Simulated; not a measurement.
Single-point calculation, with input and output: CH6Cl2GeOSi

- system: CH6Cl2GeOSi, SMILES CO[Si](Cl)(Cl)[GeH3]
- method: RKS BHLYP/def2-SVPD

The geometry comes from this level: PBE0-D4/def2-TZVP. Figures and captions count atoms from 1; the log counts them from 0 in places.

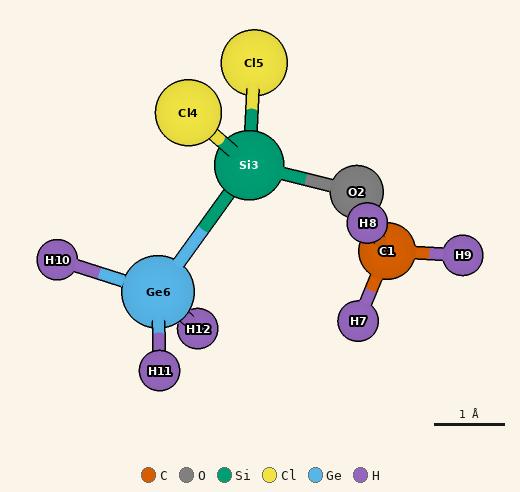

Fig. 1: The input geometry (ball-and-stick view, seen at a tilt; atoms are numbered from 1 in the order of the input). Sticks mark near contacts. Bond lengths as drawn: Cl–Si 2.04 to 2.06 Å, C–H 1.09 Å, C–O 1.41 Å, Ge–H 1.53 to 1.54 Å, Ge–Si 2.37 Å and O–Si 1.62 Å.

The input:
```yaml
crystal:
  periodic: [false, false, false]
  atoms:
    - {symbol: C, position_ang: [-0.856978, -1.335402, 1.315373]}
    - {symbol: O, position_ang: [-0.563066, 0.048409, 1.332096]}
    - {symbol: Si, position_ang: [-0.415549, 0.993752, 0.020620]}
    - {symbol: Cl, position_ang: [-2.108043, 0.820859, -1.136013]}
    - {symbol: Cl, position_ang: [-0.293106, 2.902924, 0.725593]}
    - {symbol: Ge, position_ang: [1.472331, 0.489995, -1.328199]}
    - {symbol: H, position_ang: [-0.090381, -1.899530, 0.774168]}
    - {symbol: H, position_ang: [-1.829558, -1.522996, 0.852264]}
    - {symbol: H, position_ang: [-0.881903, -1.680329, 2.348925]}
    - {symbol: H, position_ang: [1.478403, 1.400474, -2.562626]}
    - {symbol: H, position_ang: [1.402617, -0.976348, -1.785622]}
    - {symbol: H, position_ang: [2.762034, 0.702992, -0.522479]}
basis:
  gaussian: {orbitals: def2-SVPD, nuclear_model: gaussian}
hamiltonian: {xc: {name: BHLYP}}
accuracy: high
scf: {lower_state_search: off}
output: {forces: true}
```

Hardware: 4 threads of Arm Neoverse V1, 23 GiB of memory available, shared host.

Command:
```bash
dft run in.yaml --threads 4 --pin off --events-out ev --progress --plain --max-ram 11315MiB
```

Output:
```
Functional definition: BHLYP
  name "BHLYP"
  cite "Becke, J. Chem. Phys. 98, 1372 (1993) doi:10.1063/1.464304"
  cite "Becke, Phys. Rev. A 38, 3098 (1988) doi:10.1103/PhysRevA.38.3098"
  cite "Lee, Yang & Parr, Phys. Rev. B 37, 785 (1988) doi:10.1103/PhysRevB.37.785"
  parameter a = 0.5
  exchange = (1 - a)*b88_x + a*exact_x
  correlation = lyp_c
these checks for a lower state are left out or cut short: stability, starts, cluster_reference, orbital_swaps, neighbouring_geometries, increment
4010 factors; integrals over basis functions are off by at most 1.0e-8 eV
mean field evaluation 1: about -92601.0946 eV, gradient 4.3e1 eV
mean field evaluation 2: about -92599.8430 eV, gradient 5.1e1 eV
mean field evaluation 4: about -92604.6425 eV, gradient 1.8e0 eV
mean field evaluation 8: about -92605.0553 eV, gradient 2.4e-1 eV
mean field evaluation 16: about -92605.0556 eV, gradient 1.2e-4 eV
mean field -92605.05556749 eV, -3403.1730221442 hartree, gradient 1.9e-8 eV, S^2 0.000000; 0 other end points of the search recorded, 0 dependent functions left out
the calculation of the forces begins
reference -92605.05560160 eV, -3403.1730233977 hartree; 50, 50 occupied and 157, 157 virtual orbitals, 4010 factors
Total energy: -92605.05560160 eV, -3403.1730233977 hartree
Atom 0 at    -0.856978    -1.335402     1.315373 Å, force     0.013603     0.085323     0.145239 eV/Å
Atom 1 at    -0.563066     0.048409     1.332096 Å, force    -0.140178    -0.593395     0.255482 eV/Å
Atom 2 at    -0.415549     0.993752     0.020620 Å, force     0.398270     0.022031    -0.291267 eV/Å
Atom 3 at    -2.108043     0.820859    -1.136013 Å, force    -0.364584    -0.025800    -0.212884 eV/Å
Atom 4 at    -0.293106     2.902924     0.725593 Å, force     0.000416     0.437779     0.156301 eV/Å
Atom 5 at     1.472331     0.489995    -1.328199 Å, force     0.179473    -0.041057    -0.134478 eV/Å
Atom 6 at    -0.090381    -1.899530     0.774168 Å, force    -0.031777     0.050025     0.027815 eV/Å
Atom 7 at    -1.829558    -1.522996     0.852264 Å, force     0.052920     0.029184     0.027021 eV/Å
Atom 8 at    -0.881903    -1.680329     2.348925 Å, force    -0.001151     0.008800    -0.052498 eV/Å
Atom 9 at     1.478403     1.400474    -2.562626 Å, force    -0.003546    -0.067377     0.095037 eV/Å
Atom 10 at     1.402617    -0.976348    -1.785622 Å, force    -0.000796     0.108211     0.037929 eV/Å
Atom 11 at     2.762034     0.702992    -0.522479 Å, force    -0.102650    -0.013724    -0.053698 eV/Å
Dipole moment:     0.185122    -0.476019    -0.032926 e Å
Checks for a lower state left out: stability, starts, cluster_reference, orbital_swaps, neighbouring_geometries, increment
```

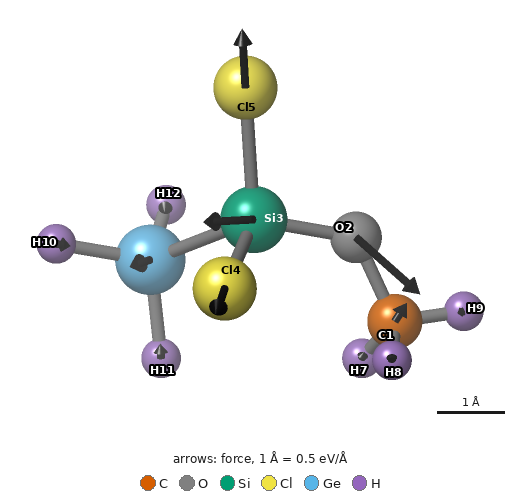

Fig. 2: Forces on the atoms as black arrows (ball-and-stick view, seen at a tilt; atoms are numbered from 1 in the order of the input). The largest act on O2 (0.66 eV/Å); Si3 (0.49 eV/Å); Cl5 (0.46 eV/Å); Cl4 (0.42 eV/Å), among others. The geometry is not a stationary point of this energy.

Summary:

- outcome: converged
- total energy: −92605.0556 eV
- largest force (length of the vector): 0.661 eV/Å
- dipole moment: 2.46 D
- wall time: 17 s (CPU time 64 s)
- peak memory: 1.3 GiB
